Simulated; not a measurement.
# Band structure of CsCl

CsCl, cubic, space group Pm3̄m (No. 221), with a = 4.123 Å. The plot shows bands taken from a PBEsol calculation by the program (a plane-wave cutoff of 420 eV and 6 × 6 × 6 k-points). Dots are the computed points. Zero is the top of the valence band.

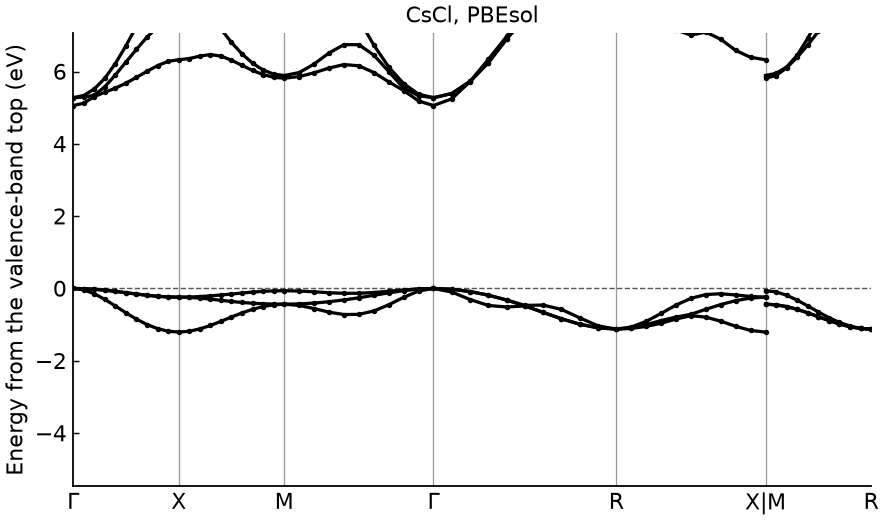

Both band edges lie at Γ on this path. The gap is 5.06 eV and direct on this path, to within 0.01 eV. The uppermost set of filled bands, three in number, spans 1.2 eV on these lines. PBEsol as a rule gives too small a gap, so the measured one is probably larger. Spin–orbit coupling isn't included.

```
point  highest filled (eV)  lowest empty (eV)  difference (eV)
    Γ                 0.00               5.06             5.06
    X                −0.24               6.33             6.57
    M                −0.06               5.82             5.88
    R                −1.12               8.42             9.55
```

Some of these levels lie outside the frame of the plot.

The run (SCF, optical response and bands, PBEsol, CsCl, 2 atoms, k-mesh 6×6×6, cutoff 420 eV, dense mesh 8×8×8) took 5.2 s on 4 threads of Arm Neoverse V2, shared host.
